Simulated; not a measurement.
# Travelling and decaying states in Li₂TiO₃

Li₂TiO₃ (space group Immm, No. 71), a = 2.947 Å, b = 3.987 Å and c = 9.073 Å. The states were computed for this cell by PBE. Shown are waves along the normal of the (001) plane, without any component across it: on the right those that travel, on the left how fast the others decay. Energies count from the highest filled level.

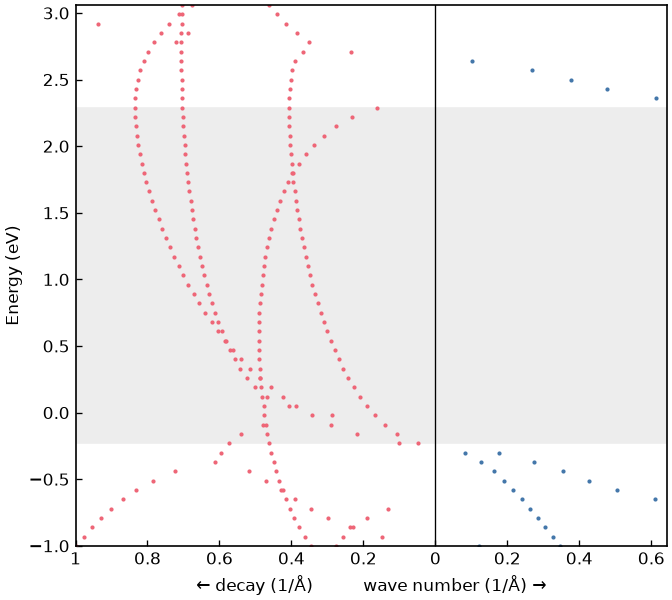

In the shaded range no wave travels along this direction; there every state dies off. The slowest one falls off by a factor e over 2.5 Å where it decays the fastest, 2.0 eV above the lower edge of that range. The chance to tunnel goes with the square of the amplitude: a layer 1.0 nm thick passes of the order of exp(−2 × 0.39 × 10) = 0.0004 of the waves at that energy. PBE makes the gap too small as a rule, and with it the decay. The run says nothing on whether this crystal structure is the stable one.

Measured cost: 24 s on 2 threads of AMD EPYC 7R43 (Zen 3), shared host (SCF and transmission, PBE, Li2TiO3, 6 atoms, k-mesh 8×8×8, cutoff 420 eV).
